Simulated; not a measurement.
This input was run:

```
crystal:
  lattice:
    - [3.9429941421, 0.0, 0.0]
    - [-1.971497071, 3.414733094, 0.0]
    - [0.0, 0.0, 6.5120776883]
  atoms:
    - { symbol: Si, position: [0.6666666667, 0.3333333333, 0.8745968135] }
    - { symbol: Si, position: [0.3333333333, 0.6666666667, 0.3745968135] }
    - { symbol: Ge, position: [0.6666666667, 0.3333333333, 0.5004021865] }
    - { symbol: Ge, position: [0.3333333333, 0.6666666667, 0.0004021865] }
basis:
  ecutwfc: 420
kpoints:
  mp_grid: { grid: [12, 12, 6] }
hamiltonian:
  xc: pbe
scf:
  occupations: { method: gaussian, width: 0.01 }
  n_extra_bands: 16
output:
  eigenvalues: true
  optics: { e_range: [0, 14], sigma: 0.1, nscf_kmesh: { grid: [18, 18, 10] } }
checkpoint:
  read: start.run
  write: ck
  compress: false
  write_wavefunctions: false
  write_every: 100000
```

Run as:
```bash
dft run input.yaml --threads 1 --pin off --max-ram 3072MiB --backend cpu --events-out ev --progress --plain --runs-dir out
```

What does the optical spectrum look like?

The smallest direct gap is 0.39 eV; Im ε reaches a twentieth of its peak at about 1.9 eV, so absorption builds up slowly above the gap. The most prominent peaks of Im ε (xx = yy) lie at 3.3 eV (41). For zz they lie at 3.3 eV (41) and 4.4 eV (24). Two diagonal components agree and the third differs: the response is uniaxial. It absorbs visible light at this level: direct transitions start below the visible range, in the infrared (semilocal gaps are too small, so the true onset lies higher).

Independent particles: no excitons or local fields. Re ε holds only the bands summed; completed, the static electronic values are 14.80 and 15.88.

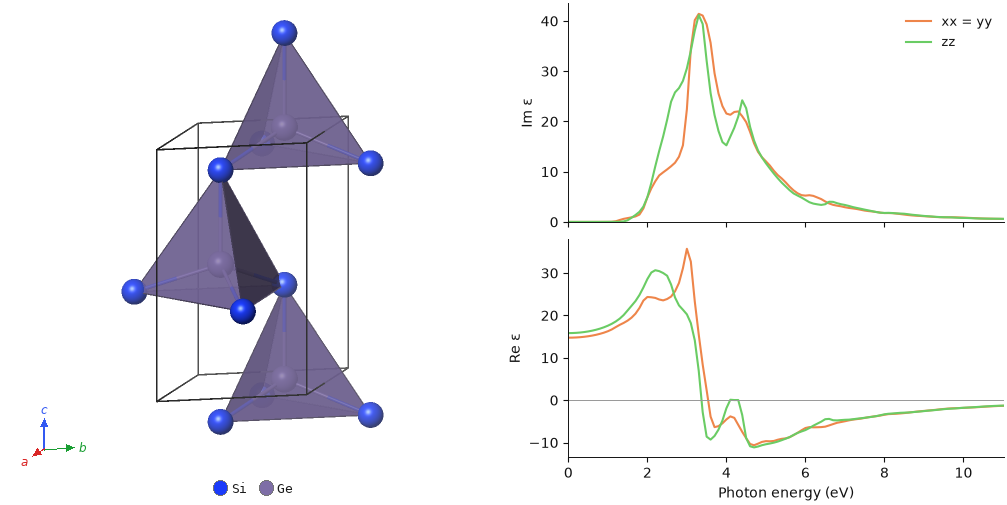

Imaginary and real parts of the dielectric function from interband transitions, 18×18×10 mesh, 0.1 eV broadening. The structure is drawn too.

Cost: the PBE single point behind this (4 atoms in its input) took 70 s on one thread of AMD EPYC 9R45 (Zen 5), with a peak memory of 1.7 GiB. The host was shared, so the time is rough. The program was a development build.
